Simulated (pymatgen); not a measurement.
# X-ray and neutron powder patterns of SrO

SrO in the cubic space group Fm3̄m, with a = 5.133 Å. Both patterns were computed from this one structure by kinematic theory, for Cu Kα₁ radiation (1.5406 Å) and neutrons of 1.622 Å (nuclear scattering alone). The axis Q = 4π sin θ/λ doesn’t depend on the wavelength, so lines of the same planes stand at the same place.

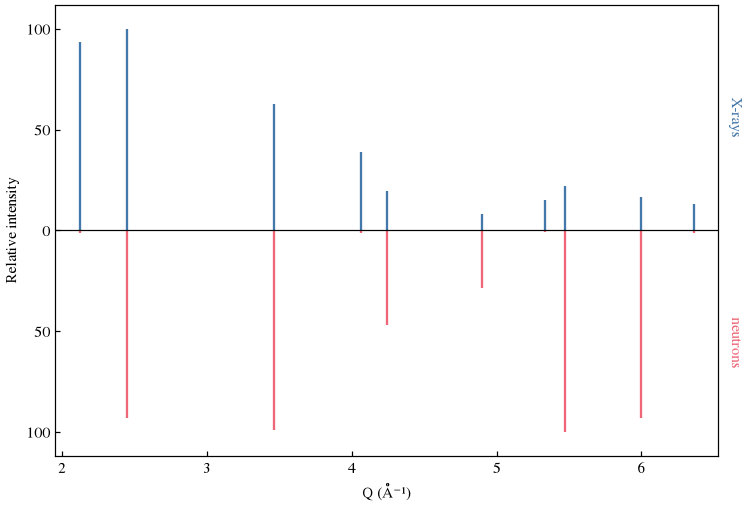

In the range that both cover, (200) (d = 2.566 Å) is the strongest line with X-rays and (420) (d = 1.148 Å) with neutrons. (420) goes from 22 % with X-rays to 100 % with neutrons. (111) goes from 94 % with X-rays to 1 % with neutrons. X-rays scatter from electrons, so Sr with 38 of them outweighs O with 8, and the atoms' scattering falls off towards high Q. Neutrons scatter from nuclei, without such a fall-off, and with scattering lengths that have nothing to do with the number of electrons: 7.0 fm for Sr and 5.8 fm for O. The X-ray pattern was computed with B factors of 0.8 to 1.5 Å², the neutron pattern with the atoms at rest. Both patterns are scaled to their strongest line in the range shown; lines under about 0.5 % are missing.

Wall times of the underlying runs (pymatgen, SrO), all on 1 thread of Arm Neoverse N1, shared host:

| run | wall time |
| --- | --- |
| X-ray powder pattern | 2.7 s |
| neutron powder pattern | 3 s |
